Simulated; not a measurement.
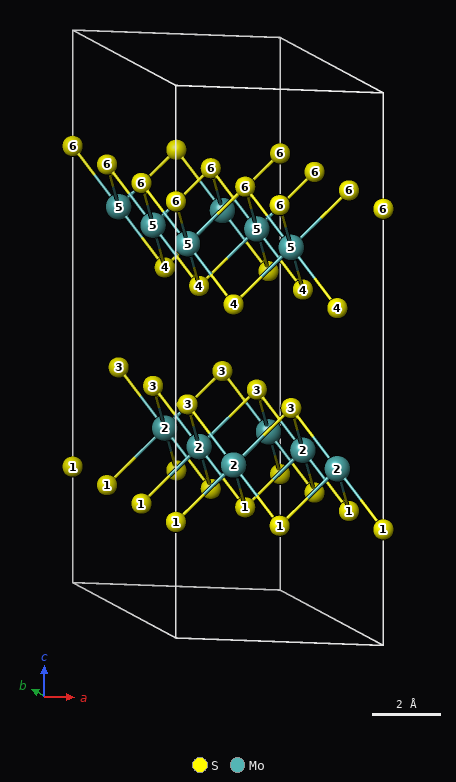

The structure (ball-and-stick view of the 2 × 3 repeat of the cell, with the vacuum cut short, seen slightly off an axis; atoms are numbered from 1 in the order of the input). Near neighbours in the crystal (not all of them lie inside the picture): S has 3 Mo at 2.42 Å; Mo has 6 S at 2.42 Å.

# Single-point calculation of MoS2

MoS2 (slab, 6 atoms in the cell), computed with DFT, PBE, dispersion d3bj, plane waves, PAW, PAW set soft_1, Ueff = 20 eV on Mo d, no spin polarisation.

The structure derives from an entry of the Crystallography Open Database. Some settings of this run were made unusual or wrong on purpose. Figures and captions count atoms from 1; the log counts them from 0 in places.

### The input
```yaml
crystal:
  lattice:
    - [3.1346592763, 0.0, 0.0]
    - [-1.5673296382, 2.7146945655, 0.0]
    - [0.0, 0.0, 23.9375766064]
  atoms:
    - { symbol: S, position: [0.0, 0.0, 0.1879889545] }
    - { symbol: Mo, position: [0.6666666667, 0.3333333333, 0.2552219154] }
    - { symbol: S, position: [0.3333333333, 0.6666666667, 0.3224548763] }
    - { symbol: S, position: [0.6666666667, 1.3333333333, 0.4578069235] }
    - { symbol: Mo, position: [1.3333333333, 1.6666666667, 0.5250398844] }
    - { symbol: S, position: [1.0, 2.0, 0.5922728453] }
basis:
  ecutwfc: 420
kpoints:
  mp_grid: { grid: [12, 12, 1] }
hamiltonian:
  xc: pbe
  pseudopotentials: { kind: paw, paw: { folder: soft_1 } }
  dispersion: d3bj
  hubbard: { sites: [{ species: Mo, l: d, u_eff: 20.0 }] }
scf:
  occupations: { method: gaussian, width: 0.1 }
  max_iter: 50
output:
  forces: true
  eigenvalues: true
efield:
  axis: 3
  dipole_correction: true
  ramp_width: 0.04
```

Command:
```bash
dft run input.yaml --threads 2 --pin off --max-ram 6144MiB --backend cpu --events-out ev --progress --plain --runs-dir out
```

### What the program printed
```
S: projections on atomic orbitals take those of the free atom [Ne] 3s2 3p4, of charge +0.00 (hamiltonian.pseudopotentials.projection_atoms); the dataset's partial waves leave at most 1.5e-7 of an orbital's norm unspanned inside its sphere
Mo: projections on atomic orbitals take those of the free atom [Ar 3d10] 4s2 4p6 4d5 5s1, of charge +0.00 (hamiltonian.pseudopotentials.projection_atoms); the dataset's partial waves leave at most 6.0e-6 of an orbital's norm unspanned inside its sphere
Engine: dft, aarch64-unknown-linux-gnu
Pseudopotentials: kind: paw
Pseudopotential: S, paw, valence charge 6, recommended cutoff 420 eV (normal), [file]
Pseudopotential: Mo, paw, valence charge 14, recommended cutoff 420 eV (normal), [file]
Functional definition: PBE
  parameter kappa = 0.804
  parameter beta = 0.06672455060314922
  exchange = pbe_x(kappa = kappa, mu = beta*pi^2/3)
  correlation = pbe_c(beta = beta)
Crystal: 6 atoms, lattice volume = 203.700 Å³
Basis set: ecut = 420 eV, 3957 PW (Γ), exchange–correlation on 48×48×324 points (8 copies of the dense FFT grid, shifted against one another)
Bands: 32, of which v1, the nominal top of the filled ones, is band 26 counted from 1 (25 counted from 0)
Symmetry: 6 space group operations
k-points: 19 of 144 (time reversal used)
Non-local potential: S, projectors of the file, l = 0: 2, l = 1: 2, l = 2: 1
Non-local potential: Mo, projectors of the file, l = 0: 3, l = 1: 2, l = 2: 2, l = 3: 1
PAW form: soft (Blöchl's): semilocal exchange-correlation on the pseudo side does not see the compensation charge
PAW one-centre angular grid: S, 110 points (default); XC on 64 Gauss nodes
PAW one-centre angular grid: Mo, 590 points (default); XC on 64 Gauss nodes
Initial density: superposition of atomic densities (neutral atoms: chi_scale 0, normalization atom)
Initial wavefunctions: pseudopotential atomic-orbital guess
Functional: x = pbe(κ = 0.804, μ = 0.2195149727645171), c = pbe(β = 0.06672455060314922)
SCF iter   1: F=—  HF=-13479.256509 eV  |F-HF|=—  |Δ(HF+E_count)|=         —  Δρ=6.59e-2  dr2=1.51e1  ethr=3.10e-3  p=-0.000 e·Å  D=-1.31e-6 V/Å  ΔV_dip=0.00 eV  dr2_dipole=2.37e-7  V_vac-E_F(+/−)=5.44/5.44 eV  ⟨swp⟩=9.6  Hψ=3604  notcnv=0
efield: sawtooth ramp at fractional position 0.8701 (placed from the atoms, in the widest stretch of the axis that holds none; the zero of the levels goes with the place), width 0.0400; the density the first Hamiltonian is built on has a dipole p = -0.000 e·Å; the dipole correction subtracts the counter field D = -1.31e-6 V/Å, which shifts the + side's vacuum level by +0.00 eV against the − side's; the planar-averaged density in the ramp window peaks in size at 1.8e-6 e/Å³
preconditioner: auto → LDOS  [metal: Δε(μ)=0.073 eV  Ē_g=8.296 eV  σ=0.100 eV  W_gap=0.39  n_scr=16 (ndim 8)  ℏωp=15.6 eV  f_vac=0.452  D(μ)=3.21/eV (n_scr^D=12)  β→1.0]
SCF iter   2: F=—  HF=-13476.015549 eV  |F-HF|=—  |Δ(HF+E_count)|=    3.24e0  Δρ=3.25e-2  dr2=2.73e0  ethr=3.10e-3  p=0.000 e·Å  D=1.29e-4 V/Å  ΔV_dip=-0.00 eV  dr2_dipole=5.40e-6  V_vac-E_F(+/−)=4.77/4.77 eV  ⟨swp⟩=3.2  Hψ=1492  notcnv=0  defer=21
SCF iter   3: F=—  HF=-13479.451039 eV  |F-HF|=—  |Δ(HF+E_count)|=    3.44e0  Δρ=3.60e-2  dr2=4.86e0  ethr=3.10e-3  p=-0.000 e·Å  D=-3.58e-4 V/Å  ΔV_dip=0.01 eV  dr2_dipole=1.34e-6  V_vac-E_F(+/−)=6.49/6.48 eV  ⟨swp⟩=4.1  Hψ=1467  notcnv=0  defer=20
SCF iter   4: F=—  HF=-13482.613966 eV  |F-HF|=—  |Δ(HF+E_count)|=    3.16e0  Δρ=3.86e-2  dr2=1.31e1  ethr=3.10e-3  p=0.001 e·Å  D=7.54e-4 V/Å  ΔV_dip=-0.02 eV  dr2_dipole=1.70e-5  V_vac-E_F(+/−)=3.91/3.93 eV  ⟨swp⟩=4.4  Hψ=1655  notcnv=0  defer=37
SCF iter   5: F=—  HF=-13483.020238 eV  |F-HF|=—  |Δ(HF+E_count)|=   4.06e-1  Δρ=3.22e-2  dr2=7.45e0  ethr=3.10e-3  p=0.000 e·Å  D=3.20e-4 V/Å  ΔV_dip=-0.01 eV  dr2_dipole=7.07e-6  V_vac-E_F(+/−)=4.81/4.81 eV  ⟨swp⟩=2.5  Hψ=976  notcnv=0  defer=33
SCF iter   6: F=—  HF=-13484.796241 eV  |F-HF|=—  |Δ(HF+E_count)|=    1.78e0  Δρ=2.08e-2  dr2=7.00e0  ethr=3.10e-3  p=0.001 e·Å  D=1.33e-3 V/Å  ΔV_dip=-0.03 eV  dr2_dipole=5.19e-6  V_vac-E_F(+/−)=3.27/3.30 eV  ⟨swp⟩=4.0  Hψ=1524  notcnv=0  defer=34
SCF iter   7: F=—  HF=-13484.610492 eV  |F-HF|=—  |Δ(HF+E_count)|=   1.86e-1  Δρ=1.46e-2  dr2=2.52e0  ethr=3.10e-3  p=0.001 e·Å  D=5.09e-4 V/Å  ΔV_dip=-0.01 eV  dr2_dipole=2.60e-5  V_vac-E_F(+/−)=5.30/5.32 eV  ⟨swp⟩=4.2  Hψ=1299  notcnv=0  defer=34
SCF iter   8: F=—  HF=-13484.522809 eV  |F-HF|=—  |Δ(HF+E_count)|=   8.77e-2  Δρ=1.26e-2  dr2=3.88e-1  ethr=3.10e-3  p=-0.004 e·Å  D=-3.11e-3 V/Å  ΔV_dip=0.07 eV  dr2_dipole=4.41e-4  V_vac-E_F(+/−)=5.61/5.54 eV  ⟨swp⟩=3.5  Hψ=1163  notcnv=0  defer=32
SCF iter   9: F=—  HF=-13485.676068 eV  |F-HF|=—  |Δ(HF+E_count)|=    1.15e0  Δρ=2.52e-2  dr2=1.96e0  ethr=7.47e-4  p=0.011 e·Å  D=9.63e-3 V/Å  ΔV_dip=-0.23 eV  dr2_dipole=1.32e-2  V_vac-E_F(+/−)=4.95/5.18 eV  ⟨swp⟩=4.7  Hψ=2105  notcnv=0  defer=32  recentre
SCF iter  10: F=—  HF=-13487.207865 eV  |F-HF|=—  |Δ(HF+E_count)|=    1.53e0  Δρ=1.62e-2  dr2=1.39e0  ethr=7.47e-4  p=-0.036 e·Å  D=-3.18e-2 V/Å  ΔV_dip=0.76 eV  dr2_dipole=1.97e-1  V_vac-E_F(+/−)=5.36/4.60 eV  ⟨swp⟩=3.8  Hψ=1382  notcnv=0  defer=34
SCF iter  11: F=—  HF=-13487.404126 eV  |F-HF|=—  |Δ(HF+E_count)|=   1.96e-1  Δρ=1.08e-2  dr2=7.61e-1  ethr=7.47e-4  p=0.034 e·Å  D=3.06e-2 V/Å  ΔV_dip=-0.73 eV  dr2_dipole=2.43e-1  V_vac-E_F(+/−)=4.61/5.35 eV  ⟨swp⟩=4.2  Hψ=1377  notcnv=0  defer=34
SCF iter  12: F=—  HF=-13487.993414 eV  |F-HF|=—  |Δ(HF+E_count)|=   5.89e-1  Δρ=5.81e-3  dr2=6.39e-2  ethr=7.47e-4  p=-0.004 e·Å  D=-3.28e-3 V/Å  ΔV_dip=0.08 eV  dr2_dipole=8.33e-6  V_vac-E_F(+/−)=4.91/4.83 eV  ⟨swp⟩=3.8  Hψ=1216  notcnv=0  defer=38
SCF iter  13: F=—  HF=-13488.610088 eV  |F-HF|=—  |Δ(HF+E_count)|=   6.17e-1  Δρ=7.86e-3  dr2=2.91e-1  ethr=1.23e-4  p=-0.011 e·Å  D=-9.77e-3 V/Å  ΔV_dip=0.23 eV  dr2_dipole=2.72e-4  V_vac-E_F(+/−)=4.80/4.56 eV  ⟨swp⟩=4.4  Hψ=1703  notcnv=0  defer=38
SCF iter  14: F=—  HF=-13488.826964 eV  |F-HF|=—  |Δ(HF+E_count)|=   2.17e-1  Δρ=4.25e-3  dr2=7.80e-2  ethr=1.23e-4  p=-0.005 e·Å  D=-4.85e-3 V/Å  ΔV_dip=0.12 eV  dr2_dipole=5.79e-3  V_vac-E_F(+/−)=4.67/4.55 eV  ⟨swp⟩=4.1  Hψ=1710  notcnv=0  defer=37
SCF iter  15: F=—  HF=-13489.276068 eV  |F-HF|=—  |Δ(HF+E_count)|=   4.49e-1  Δρ=8.07e-3  dr2=1.41e0  ethr=1.23e-4  p=-0.002 e·Å  D=-2.03e-3 V/Å  ΔV_dip=0.05 eV  dr2_dipole=3.14e-3  V_vac-E_F(+/−)=5.62/5.57 eV  ⟨swp⟩=4.6  Hψ=1767  notcnv=0  defer=37  recentre
SCF iter  16: F=—  HF=-13489.177019 eV  |F-HF|=—  |Δ(HF+E_count)|=   9.90e-2  Δρ=2.63e-3  dr2=4.53e-2  ethr=1.23e-4  p=-0.004 e·Å  D=-3.13e-3 V/Å  ΔV_dip=0.07 eV  dr2_dipole=6.41e-6  V_vac-E_F(+/−)=4.82/4.74 eV  ⟨swp⟩=3.6  Hψ=1617  notcnv=0  defer=36
SCF iter  17: F=—  HF=-13489.106564 eV  |F-HF|=—  |Δ(HF+E_count)|=   7.05e-2  Δρ=3.50e-3  dr2=3.96e-2  ethr=8.72e-5  p=-0.003 e·Å  D=-2.75e-3 V/Å  ΔV_dip=0.07 eV  dr2_dipole=3.92e-4  V_vac-E_F(+/−)=4.96/4.90 eV  ⟨swp⟩=3.9  Hψ=1527  notcnv=0  defer=38
SCF iter  18: F=—  HF=-13489.190445 eV  |F-HF|=—  |Δ(HF+E_count)|=   8.39e-2  Δρ=1.08e-3  dr2=5.14e-3  ethr=7.61e-5  p=-0.004 e·Å  D=-3.41e-3 V/Å  ΔV_dip=0.08 eV  dr2_dipole=6.29e-4  V_vac-E_F(+/−)=4.88/4.80 eV  ⟨swp⟩=4.2  Hψ=1545  notcnv=0  defer=33
SCF iter  19: F=—  HF=-13489.184886 eV  |F-HF|=—  |Δ(HF+E_count)|=   5.56e-3  Δρ=1.36e-3  dr2=9.43e-3  ethr=9.88e-6  p=-0.001 e·Å  D=-9.92e-4 V/Å  ΔV_dip=0.02 eV  dr2_dipole=4.17e-5  V_vac-E_F(+/−)=4.83/4.81 eV  ⟨swp⟩=3.1  Hψ=1313  notcnv=0  defer=33
SCF iter  20: F=—  HF=-13489.184987 eV  |F-HF|=—  |Δ(HF+E_count)|=   1.02e-4  Δρ=1.13e-3  dr2=6.11e-3  ethr=9.88e-6  p=-0.002 e·Å  D=-1.46e-3 V/Å  ΔV_dip=0.04 eV  dr2_dipole=3.11e-4  V_vac-E_F(+/−)=4.85/4.82 eV  ⟨swp⟩=1.3  Hψ=609  notcnv=0  defer=33
SCF iter  21: F=—  HF=-13489.190524 eV  |F-HF|=—  |Δ(HF+E_count)|=   5.54e-3  Δρ=2.69e-4  dr2=6.61e-4  ethr=9.88e-6  p=0.001 e·Å  D=5.29e-4 V/Å  ΔV_dip=-0.01 eV  dr2_dipole=1.38e-4  V_vac-E_F(+/−)=4.86/4.87 eV  ⟨swp⟩=3.5  Hψ=1452  notcnv=0  defer=33
SCF iter  22: F=—  HF=-13489.190830 eV  |F-HF|=—  |Δ(HF+E_count)|=   3.06e-4  Δρ=1.14e-4  dr2=6.70e-5  ethr=1.27e-6  p=0.000 e·Å  D=3.71e-4 V/Å  ΔV_dip=-0.01 eV  dr2_dipole=6.35e-8  V_vac-E_F(+/−)=4.85/4.86 eV  ⟨swp⟩=3.1  Hψ=1315  notcnv=0  defer=33
SCF iter  23: F=—  HF=-13489.190850 eV  |F-HF|=—  |Δ(HF+E_count)|=   2.00e-5  Δρ=7.52e-5  dr2=2.76e-5  ethr=1.29e-7  p=0.000 e·Å  D=7.48e-5 V/Å  ΔV_dip=-0.00 eV  dr2_dipole=5.81e-8  V_vac-E_F(+/−)=4.85/4.85 eV  ⟨swp⟩=2.6  Hψ=1150  notcnv=0  defer=34
SCF iter  24: F=—  HF=-13489.190906 eV  |F-HF|=—  |Δ(HF+E_count)|=   5.59e-5  Δρ=2.51e-5  dr2=1.02e-5  ethr=5.30e-8  p=0.000 e·Å  D=1.32e-4 V/Å  ΔV_dip=-0.00 eV  dr2_dipole=1.90e-6  V_vac-E_F(+/−)=4.85/4.86 eV  ⟨swp⟩=3.1  Hψ=1225  notcnv=0  defer=34
SCF iter  25: F=—  HF=-13489.190911 eV  |F-HF|=—  |Δ(HF+E_count)|=   5.01e-6  Δρ=1.89e-5  dr2=4.32e-6  ethr=1.96e-8  p=0.000 e·Å  D=6.80e-5 V/Å  ΔV_dip=-0.00 eV  dr2_dipole=7.35e-7  V_vac-E_F(+/−)=4.85/4.85 eV  ⟨swp⟩=2.3  Hψ=1011  notcnv=0  defer=34
SCF iter  26: F=—  HF=-13489.190916 eV  |F-HF|=—  |Δ(HF+E_count)|=   5.00e-6  Δρ=3.04e-5  dr2=1.35e-5  ethr=8.30e-9  p=0.000 e·Å  D=4.03e-6 V/Å  ΔV_dip=-0.00 eV  dr2_dipole=6.40e-7  V_vac-E_F(+/−)=4.85/4.85 eV  ⟨swp⟩=3.0  Hψ=1322  notcnv=0  defer=35  recentre
SCF iter  27: F=—  HF=-13489.190917 eV  |F-HF|=—  |Δ(HF+E_count)|=   7.94e-7  Δρ=3.14e-5  dr2=1.01e-5  ethr=8.30e-9  p=0.000 e·Å  D=9.87e-5 V/Å  ΔV_dip=-0.00 eV  dr2_dipole=2.88e-6  V_vac-E_F(+/−)=4.85/4.86 eV  ⟨swp⟩=2.1  Hψ=927  notcnv=0  defer=35
SCF iter  28: F=—  HF=-13489.190920 eV  |F-HF|=—  |Δ(HF+E_count)|=   2.98e-6  Δρ=2.74e-5  dr2=1.15e-5  ethr=8.30e-9  p=-0.000 e·Å  D=-1.66e-4 V/Å  ΔV_dip=0.00 eV  dr2_dipole=3.89e-6  V_vac-E_F(+/−)=4.86/4.85 eV  ⟨swp⟩=3.9  Hψ=1412  notcnv=0  defer=35
SCF iter  29: F=—  HF=-13489.190919 eV  |F-HF|=—  |Δ(HF+E_count)|=   2.16e-7  Δρ=7.07e-6  dr2=5.17e-7  ethr=8.30e-9  p=-0.000 e·Å  D=-7.38e-5 V/Å  ΔV_dip=0.00 eV  dr2_dipole=2.41e-7  V_vac-E_F(+/−)=4.86/4.85 eV  ⟨swp⟩=2.7  Hψ=1130  notcnv=0  defer=35
SCF iter  30: F=—  HF=-13489.190920 eV  |F-HF|=—  |Δ(HF+E_count)|=   4.38e-7  Δρ=4.11e-6  dr2=3.79e-7  ethr=9.95e-10  p=-0.000 e·Å  D=-7.05e-5 V/Å  ΔV_dip=0.00 eV  dr2_dipole=2.73e-7  V_vac-E_F(+/−)=4.86/4.85 eV  ⟨swp⟩=3.4  Hψ=1356  notcnv=0  defer=35
SCF iter  31: F=-13489.190920 eV  HF=-13489.190920 eV  |F-HF|=1.40e-7  |Δ(HF+E_count)|=   1.10e-8  Δρ=2.07e-6  dr2=8.62e-8  ethr=1.92e-10  p=-0.000 e·Å  D=-4.04e-5 V/Å  ΔV_dip=0.00 eV  dr2_dipole=6.65e-8  V_vac-E_F(+/−)=4.85/4.85 eV  ⟨swp⟩=18.9  Hψ=4270  notcnv=0
SCF 1 converged in 31 iterations: F = -13489.190920 eV  dr2 = 8.62e-8
  greatest PAW one-centre occupation: 0.999 electrons in one spin orbital (limit 2), on the Mo atom at site 4 (counted from 0), in its partial waves of l = 0
```

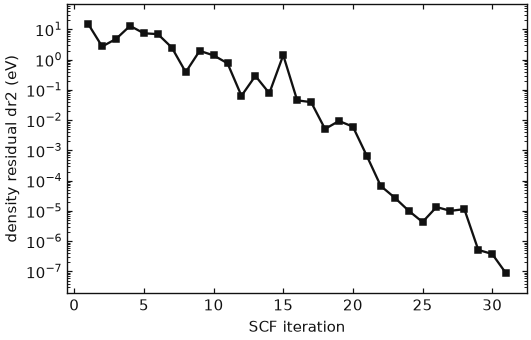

Convergence of the self-consistent field: density residual dr2 against the SCF iteration. The residual falls unevenly and jumps up by a factor of two or more 5 times on the way down.

```
SCF converged after 31 iterations
Free energy (F): -13489.190920 eV
Harris-Foulkes:  -13489.190920 eV  (|F-HF|=1.40e-7)
Internal energy: -13489.190902 eV  (E = F + TS)
E sigma→0 (E₀):  -13489.190911 eV
Entropy (-TS):   -0.000018 eV (-0.003 meV/atom)
Fermi energy:    3.771150 eV
Dipole field:    D = 0.000303 V/Å  (p = 0.000341 e·Å, saw-weighted, corrected)
Work function:   Φ+ = 4.8508 eV   Φ− = 4.8581 eV
Levels:          The Fermi level and band energies are counted from a zero that moves with the ramp; work functions are not
--- Per-component energies (eV) ---
  E_band       = -734.517508
  E_kinetic    = 1295.286044
  E_local      = -32833.283133  (includes V_loc(G=0)·N_el)
  E_nonlocal   = 447.059278
  E_hartree    = 15773.518735
  E_xc         = -711.448204
  E_vxc        = -774.395513  (∫ρ·V_xc dr)
  E_hubbard    = 21.982861  (on-site DFT+U / exact-exchange correction)
  E_vhub       = -52.493207  (the Hubbard potential's part of the band-sum identity)
  E_paw        = -8862.722980  (= ΣΔE_a)
  E_vpaw       = -363.728591  (= ΣTr[D̂ρ^β])
  E_aug_tail   = 0.000092  (compensation charges beyond the density's cutoff)
  E_efield     = 0.000000  (sawtooth field / dipole correction)
  E_vefield    = 0.000000  (∫n·V_field dr)
  E_ewald      = 11382.613599
  E_disp       = -2.197193  (pairwise vdW)
  E_smearing   = -0.000018  (= −TS)
  E_closure    = 0.000000  (closes the sum)
  Σ components = -13489.190920   (vs F -13489.190920, Δ=0.00e0)
--- Forces (eV/Å), atoms counted from 1 ---
  atom   1  S     -0.00000000    -0.00000000    -1.84049079
  atom   2  Mo     0.00000000     0.00000000     0.06784306
  atom   3  S      0.00000000     0.00000000     1.85520073
  atom   4  S     -0.00000000    -0.00000000    -1.85527422
  atom   5  Mo    -0.00000000    -0.00000000    -0.06771400
  atom   6  S      0.00000000     0.00000000     1.84041263
  max |Σ_I F_I| component: 2.26e-5 eV/Å
--- Band table (eV; the first three rows and the last of 19) ---
  k-point 0: bands = ["-57.7703", "-57.7663", "-32.1186", "-32.1186", "-32.1180", "-32.1180", "-31.1342", "-31.1336", "-11.6083", "-11.4943", "-10.3396", "-10.2073", "-9.4716", "-9.4235", "-2.4809", "-2.4809", "-2.4785", "-2.4785", "-0.6407", "0.0767", "0.1942", "1.0519", "3.5229", "3.5229", "3.5540", "3.5540", "6.0049", "6.0049", "6.0429", "6.0429", "8.0299", "8.1446"]
  k-point 1: bands = ["-57.7585", "-57.7549", "-32.1553", "-32.1546", "-32.1254", "-32.1248", "-31.1272", "-31.1266", "-11.5021", "-11.3852", "-10.3673", "-10.2371", "-9.2925", "-9.2530", "-2.6668", "-2.6071", "-2.4470", "-2.4441", "-0.5365", "0.1230", "0.4419", "1.2285", "3.0643", "3.0826", "3.4069", "3.4453", "5.5330", "5.5770", "5.9123", "5.9686", "8.1861", "8.3058"]
  k-point 2: bands = ["-57.7279", "-57.7254", "-32.2514", "-32.2506", "-32.1442", "-32.1435", "-31.1082", "-31.1076", "-11.2079", "-11.0873", "-10.4212", "-10.3028", "-8.7911", "-8.7674", "-2.9622", "-2.8204", "-2.3527", "-2.3487", "-0.4615", "0.0441", "0.9513", "1.4769", "2.0434", "2.2351", "3.1098", "3.1610", "4.6735", "4.8118", "5.7100", "5.7929", "8.6119", "8.7357"]
  k-point 18: bands = ["-57.6535", "-57.6529", "-32.4213", "-32.4213", "-32.4207", "-32.4206", "-31.0191", "-31.0185", "-9.8988", "-9.8982", "-9.8861", "-9.8853", "-6.6849", "-6.6843", "-2.1129", "-2.0885", "-2.0878", "-2.0398", "-0.4588", "-0.4583", "-0.4452", "-0.3163", "-0.0947", "-0.0942", "0.3720", "0.3727", "5.2989", "5.3794", "5.3800", "5.5083", "9.4778", "9.7307"]
Occupation matrices written to [file]
```

### What the run reported

```csv
quantity,value
outcome,converged
electrons treated,52
free energy,−13489.1909 eV
Fermi energy,3.771 eV
gap on the k-point mesh,0.45 eV
largest force (length of the vector),1.855 eV/Å
hardware,"2 threads of Arm Neoverse N1, 98 GiB of memory available, shared host"
wall time,34 s (CPU time 66 s)
peak memory,0.45 GiB
```

### What went wrong

A setting was made wrong on purpose: an enormous or negative U (`hamiltonian.hubbard`). Such a U drives the occupations to unphysical values. The program still converged, but the numbers can't be taken as results for the intended system.
